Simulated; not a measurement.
# S on the N site in Si₃N₄: how the atoms around it move

S on the N site in Si₃N₄, a crystal with space group P6₃/m: charge state +1, in a supercell of 126 atoms. The atoms were relaxed with PBEsol.

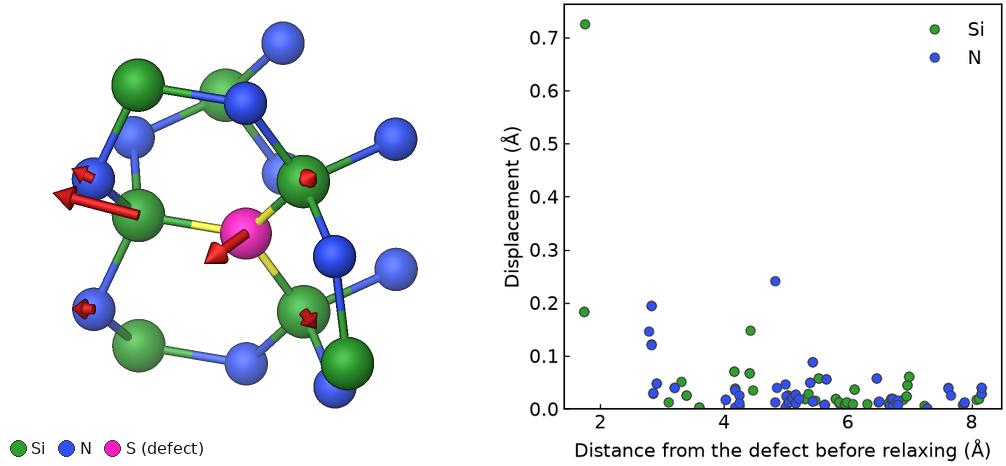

Left: the surroundings of the defect before relaxing, with arrows 2 times as long as the displacements. Right: how far each other atom moves.

The nearest neighbours of the S atom are three Si. Their distance from it grows from 1.74 to 2.15 Å on average. They don't all do so alike: afterwards they lie between 2.09 and 2.27 Å away. S itself leaves the site's centre by 0.47 Å. The largest displacement of another atom is 0.73 Å; beyond 4.4 Å, half the shortest distance between a defect and its periodic image, no atom moves by more than 0.25 Å.

The run (relaxation of atoms, PBEsol, Si54SN71, 126 atoms, charge +1, k-mesh 1×1×1, cutoff 420 eV) took 3.3 min on 8 threads of Arm Neoverse V2, shared host.
